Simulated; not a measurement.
Single-point calculation of WSCl$_{3}$F

The run: single-point calculation of WSCl$_{3}$F. Method and program: RKS r2SCAN/x2c-TZVPPall.

Some settings of this run were made unusual or wrong on purpose. The geometry comes from this level: PBE0-D4/def2-TZVP.

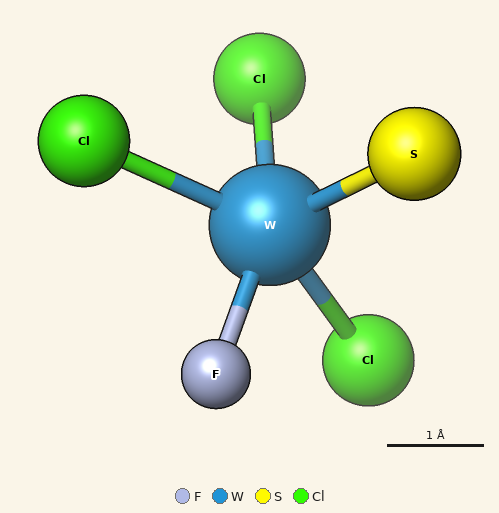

*The structure (ball-and-stick view, seen at a tilt). Sticks mark near contacts.*

Bond lengths as drawn: Cl–W 2.28 Å, F–W 1.86 Å and S–W 2.09 Å.

Input:
```yaml
crystal:
  periodic: [false, false, false]
  atoms:
    - {symbol: F, position_ang: [-1.627788, -0.439795, 0.860397]}
    - {symbol: W, position_ang: [-0.010480, -0.034365, 0.038615]}
    - {symbol: S, position_ang: [1.442763, -0.733328, 1.362292]}
    - {symbol: Cl, position_ang: [-0.508714, -1.796938, -1.321642]}
    - {symbol: Cl, position_ang: [1.210863, 0.835835, -1.675872]}
    - {symbol: Cl, position_ang: [-0.464543, 2.104493, 0.690011]}
basis:
  gaussian: {orbitals: x2c-TZVPPall, final_grid: {core_spheres: 1, valence_spheres: 1, degree: 5}}
hamiltonian: {xc: {name: r2SCAN}}
scf: {lower_state_search: light}
output: {forces: true}
```

Run as:
```bash
dft run in.yaml --threads 4 --pin off --events-out ev --progress --plain --max-ram 11315MiB
```

What the program printed:
```
Functional definition: r2SCAN
  name "r2SCAN"
  cite "Furness, Kaplan, Ning, Perdew & Sun, J. Phys. Chem. Lett. 11, 8208 (2020) doi:10.1021/acs.jpclett.0c02405"
  cite "Furness, Kaplan, Ning, Perdew & Sun, J. Phys. Chem. Lett. 11, 9248 (2020) doi:10.1021/acs.jpclett.0c03077"
  parent r2scan
  parameter k0 = 0.174
  parameter k1 = 0.065
  parameter a1 = 4.9479
  exchange = r2scan_x(k0 = k0, k1 = k1, a1 = a1)
  correlation = r2scan_c
2130 factors; their error is unknown
mean field evaluation 1: about -490617.7200 eV, gradient 5.8e1 eV
mean field evaluation 2: about -490512.2754 eV, gradient 2.7e2 eV
mean field evaluation 4: about -490620.6382 eV, gradient 2.2e1 eV
mean field evaluation 8: about -490621.7811 eV, gradient 4.4e-1 eV
mean field evaluation 16: about -490792.4470 eV, gradient 1.9e2 eV
mean field evaluation 32: about -490582.4438 eV, gradient 4.6e2 eV
mean field evaluation 64: about -490826.5236 eV, gradient 1.1e0 eV
mean field evaluation 96: about -490766.0160 eV, gradient 8.4e1 eV
mean field -490826.56569837 eV, -18037.5435952196 hartree, gradient 2.5e-5 eV, S^2 0.000000; 4 other end points of the search recorded, 0 dependent functions left out
the calculation of the forces begins
reference -490826.56571029 eV, -18037.5435956577 hartree; 75, 75 occupied and 221, 221 virtual orbitals, 2130 factors
Total energy: -490826.56571029 eV, -18037.5435956577 hartree
Relativity: scalar
Atom 0 at    -1.627788    -0.439795     0.860397 Å, force    20.408811     9.177317   -18.244909 eV/Å
Atom 1 at    -0.010480    -0.034365     0.038615 Å, force   -14.886873    -9.823287    19.376520 eV/Å
Atom 2 at     1.442763    -0.733328     1.362292 Å, force    -4.975110     2.512787    -4.763960 eV/Å
Atom 3 at    -0.508714    -1.796938    -1.321642 Å, force     3.427196     0.835100     2.923787 eV/Å
Atom 4 at     1.210863     0.835835    -1.675872 Å, force    -7.358217     0.225420    -0.275563 eV/Å
Atom 5 at    -0.464543     2.104493     0.690011 Å, force     3.384193    -2.927338     0.984125 eV/Å
Dipole moment:     0.179330     0.009620    -0.022595 e Å
```

What the run reported:

- outcome: converged
- total energy: −490826.5657 eV
- SCF solution under orbital rotations: stable
- largest force (length of the vector): 28.872 eV/Å
- dipole moment: 0.87 D
- hardware: 4 threads of Arm Neoverse V1, 23 GiB of memory available, shared host
- wall time: 43 s (CPU time 2.5 min)
- peak memory: 1.5 GiB

The input was spoiled on purpose: grid. The run converged all the same; its numbers are those of the faulty input and shouldn't be used.
